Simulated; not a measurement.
**Run report: B₂H₂ClF, single-point calculation**

- system: B₂H₂ClF, SMILES FBBCl
- method: RKS B3LYP/aug-cc-pVDZ

The geometry comes from this level: PBE0-D4/def2-TZVP.

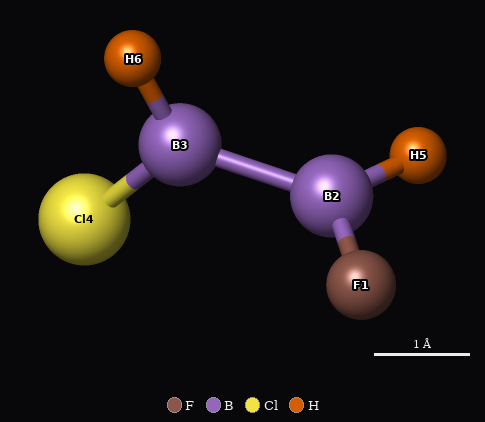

Figure 1. The input geometry (ball-and-stick view, seen at a tilt; atoms are numbered from 1 in the order of the input). Bond lengths as drawn: B–B 1.69 Å, B–Cl 1.75 Å, B–F 1.33 Å and B–H 1.20 to 1.21 Å.

### Input file
```yaml
crystal:
  periodic: [false, false, false]
  atoms:
    - {symbol: F, position_ang: [1.399573, -1.313591, -0.267420]}
    - {symbol: B, position_ang: [0.803847, -0.134094, -0.366033]}
    - {symbol: B, position_ang: [-0.636644, 0.183762, 0.464239]}
    - {symbol: Cl, position_ang: [-2.143563, -0.114168, -0.364007]}
    - {symbol: H, position_ang: [1.341894, 0.675003, -1.078787]}
    - {symbol: H, position_ang: [-0.723006, 0.638988, 1.565808]}
basis:
  gaussian: {orbitals: aug-cc-pVDZ, nuclear_model: gaussian}
hamiltonian: {xc: {name: B3LYP}}
```

Machine: 2 threads of AMD EPYC, 23 GiB of memory available, shared host.

Launch command:
```bash
dft run in.yaml --threads 2 --pin off --events-out ev --progress --plain --max-ram 4352MiB
```

### Log
```
Functional definition: B3LYP
  name "B3LYP"
  cite "Stephens, Devlin, Chabalowski & Frisch, J. Phys. Chem. 98, 11623 (1994) doi:10.1021/j100096a001"
  cite "Becke, Phys. Rev. A 38, 3098 (1988) doi:10.1103/PhysRevA.38.3098"
  cite "Lee, Yang & Parr, Phys. Rev. B 37, 785 (1988) doi:10.1103/PhysRevB.37.785"
  cite "Vosko, Wilk & Nusair, Can. J. Phys. 58, 1200 (1980) doi:10.1139/p80-159"
  parameter a0 = 0.2
  parameter ax = 0.72
  parameter ac = 0.81
  exchange = (1 - a0 - ax)*slater_x + ax*b88_x + a0*exact_x
  correlation = (1 - ac)*vwn_rpa_c + ac*lyp_c
1052 factors; their error is unknown
mean field evaluation 1: about -16624.5769 eV, gradient 3.3e1 eV
mean field evaluation 2: about -16623.6798 eV, gradient 4.2e1 eV
mean field evaluation 4: about -16627.1872 eV, gradient 2.6e0 eV
mean field evaluation 8: about -16627.2033 eV, gradient 2.1e-2 eV
mean field evaluation 16: about -16627.2653 eV, gradient 4.2e-5 eV
mean field -16627.26527356 eV, -611.0407284380 hartree, gradient 4.2e-5 eV, S^2 0.000000; 0 other end points of the search recorded, 0 dependent functions left out
reference -16627.26556052 eV, -611.0407389838 hartree; 19, 19 occupied and 95, 95 virtual orbitals, 1052 factors
Total energy: -16627.26556052 eV, -611.0407389838 hartree
```

### Key numbers

```tsv
quantity	value
outcome	converged
total energy	−16627.2656 eV
SCF solution under orbital rotations	stable
wall time	0.7 s (CPU time 1.3 s)
peak memory	0.2 GiB
```
